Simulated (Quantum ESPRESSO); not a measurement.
# CuCO3: parallel moments in the primitive cell

Wanted: the size of the moments of CuCO3 in the parallel state.

Main program and level: Quantum ESPRESSO 7.5; PBE; plane waves with GBRV 1.5 PBE potentials, no spin-orbit coupling.

## (1) The starting structure

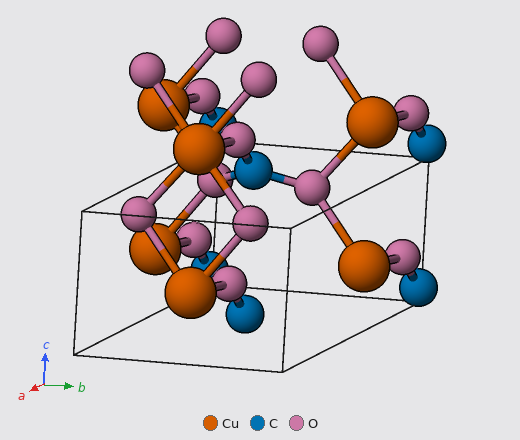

Start, viewed slightly off an axis; copper orange, carbon blue, oxygen pink. 1×1×2 cells are drawn. This picture shows the conventional cell, with its axes. Some periodic images of atoms are drawn too.

The cell comes from Materials Project 2023-11-01, a database of computed structures, and need not be the stable phase.

## (2) Start 1: ferro +

The signs are those of the starting moments on the seeded atoms, the atoms that are given a moment.

pw.in reads:

```
&CONTROL
  calculation = 'scf'
  prefix = 'pwscf'
  outdir = './tmp'
  pseudo_dir = './pseudo'
  disk_io = 'nowf'
  tprnfor = .true.
  tstress = .true.
/
&SYSTEM
  ibrav = 0
  nat = 5
  ntyp = 3
  ecutwfc = 40
  ecutrho = 280
  nbnd = 30
  occupations = 'smearing'
  smearing = 'fd'
  degauss = 0.00999582
  nspin = 2
  starting_magnetization(1) = 0.0526
  starting_magnetization(2) = 0
  starting_magnetization(3) = 0
/
&ELECTRONS
  conv_thr = 1d-08
  electron_maxstep = 150
  mixing_beta = 0.3
/
ATOMIC_SPECIES
Cu     63.5460 cu_pbe_v1.2.uspp.F.UPF
C      12.0110 c_pbe_v1.2.uspp.F.UPF
O      15.9990 o_pbe_v1.2.uspp.F.UPF
CELL_PARAMETERS angstrom
   3.9663880000   -2.4105040000    0.0000000000
   3.9663880000    2.4105040000    0.0000000000
  -0.4830720000    0.0000000000    3.0535620000
ATOMIC_POSITIONS crystal
Cu      0.4365460000    0.4365460000    0.4621060000
C       0.0214640000    0.0214640000    0.1105880000
O       0.7069100000    0.1716470000    0.9776150000
O       0.1716470000    0.7069100000    0.9776150000
O       0.1534340000    0.1534340000    0.3870780000
K_POINTS automatic
8 8 8 0 0 0
```

Command:

```bash
> OMP_NUM_THREADS=1 mpirun -n 2 pw.x -nk 2 -in pw.in > pw.out
```

Log:

```text
Program PWSCF v.7.5 starts

     Message from routine setup:
     using ibrav=0 with symmetry is DISCOURAGED, use correct ibrav instead

     K-points division:     npool     =       2
     Subspace diagonalization in iterative solution of the eigenvalue problem:

     G-vector sticks info
     --------------------
     sticks:   dense  smooth     PW     G-vecs:    dense   smooth      PW
     Sum        1527     873    271                31233    13485    2417

     Using Slab Decomposition

     bravais-lattice index     =            0
     lattice parameter (alat)  =       8.7710  a.u.
     unit-cell volume          =     394.0364 (a.u.)^3
     number of atoms/cell      =            5
     number of atomic types    =            3
     number of electrons       =        41.00
     number of Kohn-Sham states=           30
     kinetic-energy cutoff     =      40.0000  Ry
     charge density cutoff     =     280.0000  Ry
     scf convergence threshold =      1.0E-08
     mixing beta               =       0.3000
     number of iterations used =            8  plain     mixing
     Exchange-correlation= SLA  PW   PBE  PBE
                           (   1   4   3   4   0   0   0)

     celldm(1)=   8.771009  celldm(2)=   0.000000  celldm(3)=   0.000000
     celldm(4)=   0.000000  celldm(5)=   0.000000  celldm(6)=   0.000000

     crystal axes: (cart. coord. in units of alat)
               a(1) = (   0.854564  -0.519346   0.000000 )
               a(2) = (   0.854564   0.519346   0.000000 )
               a(3) = (  -0.104079   0.000000   0.657894 )

     reciprocal axes: (cart. coord. in units 2 pi/alat)
               b(1) = (  0.585094 -0.962749  0.092562 )
               b(2) = (  0.585094  0.962749  0.092562 )
               b(3) = ( -0.000000  0.000000  1.520001 )

     PseudoPot. # 1 for Cu read from file:
     cu_pbe_v1.2.uspp.F.UPF
     Pseudo is Ultrasoft + core correction, Zval = 19.0
     Generated by new atomic code, or converted to UPF format
     Using radial grid of  867 points,  6 beta functions with:
                l(1) =   0
                l(2) =   0
                l(3) =   1
                l(4) =   1
                l(5) =   2
                l(6) =   2
     Q(r) pseudized with  8 coefficients,  rinner =    1.150   1.150   1.150
                                                       1.150   1.150

     PseudoPot. # 2 for C  read from file:
     c_pbe_v1.2.uspp.F.UPF
     Pseudo is Ultrasoft + core correction, Zval =  4.0
     Generated by new atomic code, or converted to UPF format
     Using radial grid of  721 points,  4 beta functions with:
                l(1) =   0
                l(2) =   0
                l(3) =   1
                l(4) =   1
     Q(r) pseudized with  8 coefficients,  rinner =    1.100   1.100   1.100

     PseudoPot. # 3 for O  read from file:
     o_pbe_v1.2.uspp.F.UPF
     Pseudo is Ultrasoft + core correction, Zval =  6.0
     Generated by new atomic code, or converted to UPF format
     Using radial grid of  737 points,  5 beta functions with:
                l(1) =   0
                l(2) =   0
                l(3) =   1
                l(4) =   1
                l(5) =   2
     Q(r) pseudized with  8 coefficients,  rinner =    0.900   0.900   0.900
                                                       0.900   0.900

     atomic species   valence    mass     pseudopotential
     Cu               19.00    63.54600     Cu( 1.00)
     C                 4.00    12.01100     C ( 1.00)
     O                 6.00    15.99900     O ( 1.00)

     Starting magnetic structure
     atomic species   magnetization
     Cu              0.053
     C               0.000
     O               0.000

      2 Sym. Ops. (no inversion) found

   Cartesian axes

     site n.     atom                  positions (alat units)
         1        Cu     tau(   1) = (   0.6980175   0.0000000   0.3040168  )
         2        C      tau(   2) = (   0.0251749  -0.0000000   0.0727552  )
         3        O      tau(   3) = (   0.6490343  -0.2779869   0.6431672  )
         4        O      tau(   4) = (   0.6490343   0.2779869   0.6431672  )
         5        O      tau(   5) = (   0.2219518   0.0000000   0.2546564  )

     number of k points=   150  Fermi-Dirac smearing, width (Ry)=  0.0100

     Number of k-points >= 100: set verbosity='high' to print them.

     Dense  grid:    31233 G-vectors     FFT dimensions: (  48,  48,  32)

     Smooth grid:    13485 G-vectors     FFT dimensions: (  36,  36,  24)

     Check: negative core charge=   -0.000003
     Generating pointlists ...
     new r_m :   0.1759 (alat units)  1.5431 (a.u.) for type    1
     new r_m :   0.1105 (alat units)  0.9695 (a.u.) for type    2
     new r_m :   0.1105 (alat units)  0.9695 (a.u.) for type    3

     Initial potential from superposition of free atoms

     starting charge      40.0000, renormalised to      41.0000
     Starting wfcs are   29 randomized atomic wfcs +    1 random wfcs

     Self-consistent Calculation

     iteration #  1     ecut=    40.00 Ry     beta= 0.30
     Davidson diagonalization with overlap
     ethr =  1.00E-02,  avg # of iterations =  6.2

     total energy              =    -511.99502407 Ry
     estimated scf accuracy    <       0.45171918 Ry

     total magnetization       =     0.71 Bohr mag/cell
     absolute magnetization    =     0.74 Bohr mag/cell

     iteration #  2     ecut=    40.00 Ry     beta= 0.30
     Davidson diagonalization with overlap
     ethr =  1.10E-03,  avg # of iterations =  2.3

     total energy              =    -512.03703291 Ry
     estimated scf accuracy    <       0.12902854 Ry

     total magnetization       =     0.48 Bohr mag/cell
     absolute magnetization    =     0.51 Bohr mag/cell

     iteration #  3     ecut=    40.00 Ry     beta= 0.30
     Davidson diagonalization with overlap
     ethr =  3.15E-04,  avg # of iterations =  3.0

     total energy              =    -512.05269671 Ry
     estimated scf accuracy    <       0.06201036 Ry

     total magnetization       =     0.67 Bohr mag/cell
     absolute magnetization    =     0.70 Bohr mag/cell

     [... further iterations left out ...]

     iteration # 13     ecut=    40.00 Ry     beta= 0.30
     Davidson diagonalization with overlap
     ethr =  1.43E-09,  avg # of iterations =  1.8

     total energy              =    -512.05764654 Ry
     estimated scf accuracy    <       0.00000019 Ry

     total magnetization       =     0.57 Bohr mag/cell
     absolute magnetization    =     0.60 Bohr mag/cell

     iteration # 14     ecut=    40.00 Ry     beta= 0.30
     Davidson diagonalization with overlap
     ethr =  4.69E-10,  avg # of iterations =  3.5

     total energy              =    -512.05764806 Ry
     estimated scf accuracy    <       0.00000005 Ry

     total magnetization       =     0.56 Bohr mag/cell
     absolute magnetization    =     0.59 Bohr mag/cell

     iteration # 15     ecut=    40.00 Ry     beta= 0.30
     Davidson diagonalization with overlap
     ethr =  1.17E-10,  avg # of iterations =  2.5

     total energy              =    -512.05764822 Ry
     estimated scf accuracy    <       0.00000001 Ry

     total magnetization       =     0.56 Bohr mag/cell
     absolute magnetization    =     0.59 Bohr mag/cell

     iteration # 16     ecut=    40.00 Ry     beta= 0.30
     Davidson diagonalization with overlap
     ethr =  3.57E-11,  avg # of iterations =  2.0

     Magnetic moment per site  (integrated on atomic sphere of radius R)
     atom   1 (R=0.176)  charge= 16.4839  magn=  0.3695
     atom   2 (R=0.111)  charge=  1.1783  magn=  0.0000
     atom   3 (R=0.111)  charge=  3.1118  magn=  0.0512
     atom   4 (R=0.111)  charge=  3.1118  magn=  0.0512
     atom   5 (R=0.111)  charge=  3.1360  magn=  0.0185

     End of self-consistent calculation

     Number of k-points >= 100: set verbosity='high' to print the bands.

     the Fermi energy is     4.7462 ev

!    total energy              =    -512.05764824 Ry
     estimated scf accuracy    <          4.5E-09 Ry
     smearing contrib. (-TS)   =      -0.00899863 Ry
     internal energy E=F+TS    =    -512.04864961 Ry

     The total energy is F=E-TS. E is the sum of the following terms:
     one-electron contribution =    -458.54806908 Ry
     hartree contribution      =     245.90882032 Ry
     xc contribution           =     -64.23915058 Ry
     ewald contribution        =    -235.17025027 Ry

     total magnetization       =     0.56 Bohr mag/cell
     absolute magnetization    =     0.59 Bohr mag/cell

     convergence has been achieved in  16 iterations

     Forces acting on atoms (cartesian axes, Ry/au):

     atom    1 type  1   force =    -0.00025777   -0.00000000    0.00052566
     atom    2 type  2   force =     0.00279456    0.00000000    0.00419867
     atom    3 type  3   force =     0.00082935   -0.00302684    0.00085178
     atom    4 type  3   force =     0.00082935    0.00302684    0.00085178
     atom    5 type  3   force =    -0.00419549   -0.00000000   -0.00642789

     Total force =     0.010288     Total SCF correction =     0.000065

     Computing stress (Cartesian axis) and pressure

          total   stress  (Ry/bohr**3)                   (kbar)     P=        8.20
   0.00010694  -0.00000000  -0.00004569           15.73       -0.00       -6.72
  -0.00000000   0.00001261   0.00000000           -0.00        1.85        0.00
  -0.00004569  -0.00000000   0.00004764           -6.72       -0.00        7.01

=------------------------------------------------------------------------------=
   JOB DONE.
=------------------------------------------------------------------------------=
```

The job ended after 92 s (2 MPI ranks of Intel Xeon 6975P-C (Granite Rapids), shared host; peak memory 0.51 GiB).

Spin moment in the atom's sphere by atom:

| atom | spin moment in the atom's sphere (μB) |
| --- | --- |
| Cu1 | 0.369 |
| C2 | 0.000 |
| O3 | 0.051 |
| O4 | 0.051 |
| O5 | 0.018 |

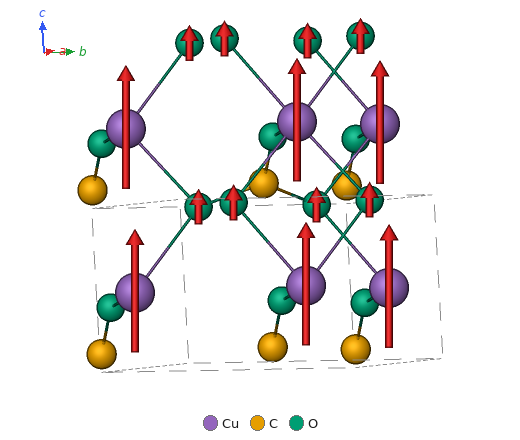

Spin moment in the atom's sphere as arrows, the longest 0.369 μB. Up and down stand for the sign. Arrows give size and sign along the axis of quantisation, drawn up and down the page. Each arrow also spans its atom, so small moments look longer than they are. 1×1×2 conventional cells are drawn. Some periodic images of atoms are drawn too.

Numbers from this step:

```
smearing term TS       : 0.1224 eV
pressure               : 0.8198 GPa
magnetization          : 0.558 μB
absolute magnetization : 0.59 μB
final state            : ferromagnetic
```

## (3) Start 2: no spin polarisation

Edit pw.in of step 2 so:

```diff
@@ -19,6 +19,2 @@
   degauss = 0.00999582
-  nspin = 2
-  starting_magnetization(1) = 0.0526
-  starting_magnetization(2) = 0
-  starting_magnetization(3) = 0
 /
```

Log:

```text
[banner, memory and clock lines left out]
Program PWSCF v.7.5 starts

     Message from routine setup:
     using ibrav=0 with symmetry is DISCOURAGED, use correct ibrav instead

     bravais-lattice index     =            0
     lattice parameter (alat)  =       8.7710  a.u.
     unit-cell volume          =     394.0364 (a.u.)^3
     number of atoms/cell      =            5
     number of atomic types    =            3
     number of electrons       =        41.00
     number of Kohn-Sham states=           30
     kinetic-energy cutoff     =      40.0000  Ry
     charge density cutoff     =     280.0000  Ry
     scf convergence threshold =      1.0E-08
     mixing beta               =       0.3000
     number of iterations used =            8  plain     mixing
     Exchange-correlation= SLA  PW   PBE  PBE
                           (   1   4   3   4   0   0   0)

     celldm(1)=   8.771009  celldm(2)=   0.000000  celldm(3)=   0.000000
     celldm(4)=   0.000000  celldm(5)=   0.000000  celldm(6)=   0.000000

     crystal axes: (cart. coord. in units of alat)
               a(1) = (   0.854564  -0.519346   0.000000 )
               a(2) = (   0.854564   0.519346   0.000000 )
               a(3) = (  -0.104079   0.000000   0.657894 )

     reciprocal axes: (cart. coord. in units 2 pi/alat)
               b(1) = (  0.585094 -0.962749  0.092562 )
               b(2) = (  0.585094  0.962749  0.092562 )
               b(3) = ( -0.000000  0.000000  1.520001 )

     PseudoPot. # 1 for Cu read from file:
     cu_pbe_v1.2.uspp.F.UPF
     Pseudo is Ultrasoft + core correction, Zval = 19.0

     PseudoPot. # 2 for C  read from file:
     c_pbe_v1.2.uspp.F.UPF
     Pseudo is Ultrasoft + core correction, Zval =  4.0

     PseudoPot. # 3 for O  read from file:
     o_pbe_v1.2.uspp.F.UPF
     Pseudo is Ultrasoft + core correction, Zval =  6.0

     atomic species   valence    mass     pseudopotential
     Cu               19.00    63.54600     Cu( 1.00)
     C                 4.00    12.01100     C ( 1.00)
     O                 6.00    15.99900     O ( 1.00)

      2 Sym. Ops. (no inversion) found

   Cartesian axes

     site n.     atom                  positions (alat units)
         1        Cu     tau(   1) = (   0.6980175   0.0000000   0.3040168  )
         2        C      tau(   2) = (   0.0251749  -0.0000000   0.0727552  )
         3        O      tau(   3) = (   0.6490343  -0.2779869   0.6431672  )
         4        O      tau(   4) = (   0.6490343   0.2779869   0.6431672  )
         5        O      tau(   5) = (   0.2219518   0.0000000   0.2546564  )

     number of k points=   150  Fermi-Dirac smearing, width (Ry)=  0.0100

     Number of k-points >= 100: set verbosity='high' to print them.

     Dense  grid:    31233 G-vectors     FFT dimensions: (  48,  48,  32)

     Smooth grid:    13485 G-vectors     FFT dimensions: (  36,  36,  24)

     Check: negative core charge=   -0.000003

     Initial potential from superposition of free atoms

     starting charge      40.0000, renormalised to      41.0000
     Starting wfcs are   29 randomized atomic wfcs +    1 random wfcs

     Self-consistent Calculation

     iteration #  1     ecut=    40.00 Ry     beta= 0.30
     Davidson diagonalization with overlap
     ethr =  1.00E-02,  avg # of iterations =  6.3

     total energy              =    -512.00538656 Ry
     estimated scf accuracy    <       0.41878889 Ry

     iteration #  2     ecut=    40.00 Ry     beta= 0.30
     Davidson diagonalization with overlap
     ethr =  1.02E-03,  avg # of iterations =  2.3

     total energy              =    -512.04351632 Ry
     estimated scf accuracy    <       0.09267439 Ry

     [... further iterations left out ...]

     iteration # 10     ecut=    40.00 Ry     beta= 0.30
     Davidson diagonalization with overlap
     ethr =  2.02E-09,  avg # of iterations =  2.0

     total energy              =    -512.05734693 Ry
     estimated scf accuracy    <       0.00000008 Ry

     iteration # 11     ecut=    40.00 Ry     beta= 0.30
     Davidson diagonalization with overlap
     ethr =  2.07E-10,  avg # of iterations =  2.0

     End of self-consistent calculation

     Number of k-points >= 100: set verbosity='high' to print the bands.

     the Fermi energy is     4.7592 ev

!    total energy              =    -512.05734723 Ry
     estimated scf accuracy    <          6.4E-09 Ry
     smearing contrib. (-TS)   =      -0.01036900 Ry
     internal energy E=F+TS    =    -512.04697823 Ry

     The total energy is F=E-TS. E is the sum of the following terms:
     one-electron contribution =    -458.63182575 Ry
     hartree contribution      =     245.98909198 Ry
     xc contribution           =     -64.23399419 Ry
     ewald contribution        =    -235.17025027 Ry

     convergence has been achieved in  11 iterations

     Forces acting on atoms (cartesian axes, Ry/au):

     atom    1 type  1   force =     0.00082317   -0.00000000   -0.00027881
     atom    2 type  2   force =     0.00543153    0.00000000    0.00595023
     atom    3 type  3   force =    -0.00081883   -0.00290957    0.00061200
     atom    4 type  3   force =    -0.00081883    0.00290957    0.00061200
     atom    5 type  3   force =    -0.00461703   -0.00000000   -0.00689543

     Total force =     0.012391     Total SCF correction =     0.000189

     Computing stress (Cartesian axis) and pressure

          total   stress  (Ry/bohr**3)                   (kbar)     P=        8.05
   0.00012031  -0.00000000  -0.00004341           17.70       -0.00       -6.39
  -0.00000000  -0.00000757   0.00000000           -0.00       -1.11        0.00
  -0.00004341  -0.00000000   0.00005137           -6.39       -0.00        7.56
```

It took 36 s on 2 MPI ranks; peak memory 0.32 GiB; 71 s of CPU time.

This step gave:

| Quantity | Value |
| --- | --- |
| smearing term TS | 0.1411 eV |
| pressure | 0.8048 GPa |
| final state | non-magnetic (no spin polarisation) |

## (4) A faulty input

One input was spoiled on purpose, to see how the program answers.

Edit pw.in of step 3 so:

```diff
@@ -12,3 +12,3 @@
   nat = 5
-  ntyp = 3
+  ntyp = 4
   ecutwfc = 40
@@ -19,2 +19,6 @@
   degauss = 0.00999582
+  nspin = 2
+  starting_magnetization(1) = 0.0526
+  starting_magnetization(2) = 0
+  starting_magnetization(3) = 0
 /
@@ -22,3 +26,3 @@
   conv_thr = 1d-08
-  electron_maxstep = 150
+  electron_maxstep = 75
   mixing_beta = 0.3
```

Log:

```text
     [... lines left out ...]
Program PWSCF v.7.5 starts
     Error in routine  card_atomic_species (5010):
     cannot read atomic specie from: CELL_PARAMETERS angstrom
 %%%%%%%%%%%%%%%%%%%%%%%%%%%%%%%%%%%%%%%%%%%%%%%%%%%%%%%%%%%%%%%%%%%%%%%%%%%%%%
     stopping ...
```

Wall time 0.95 s (2 MPI ranks); peak memory 0.07 GiB.

The input was rejected at the start.

The program's message: “card_atomic_species (5010): cannot read atomic specie from: CELL_PARAMETERS angstrom”

The fault put into the input: a wrong number of types.

## (5) The states side by side

An order is kept where moments of 0.15 μB or more survive with the typed signs; meshes match where a doubled cell samples the same k points as the first cell.

Orders:

| start | final state | typed order kept | energy over the lowest (meV a seeded atom) | largest site moment (μB) | net moment (μB a cell of the first run) | mesh matched | CPU time (s) |
| --- | --- | --- | --- | --- | --- | --- | --- |
| ferro + | ferromagnetic | yes | 0 | 0.3695 | 0.5579 | yes | 183.3 |
| no spin polarisation | non-magnetic | - | 4.096 | 0 | 0 | yes | 71.25 |

[end of part 1 of 2]

[Logs and program files are shortened in this print: banners, set-up blocks, solver, clock and traceback lines can be left out without a mark of their own.]

[Logs are printed without paths, hosts, clocks, repeated set-up lines and the standing remarks that a program may print on its own settings, such as how far it seeks lower states.]

[Hosts, paths, dates, database ids (printed as entryN), source tags and the programs' standing remarks are cut or masked in the printed files.]

[Where a cell is said to come from a database of computed structures, the database is the Materials Project.]
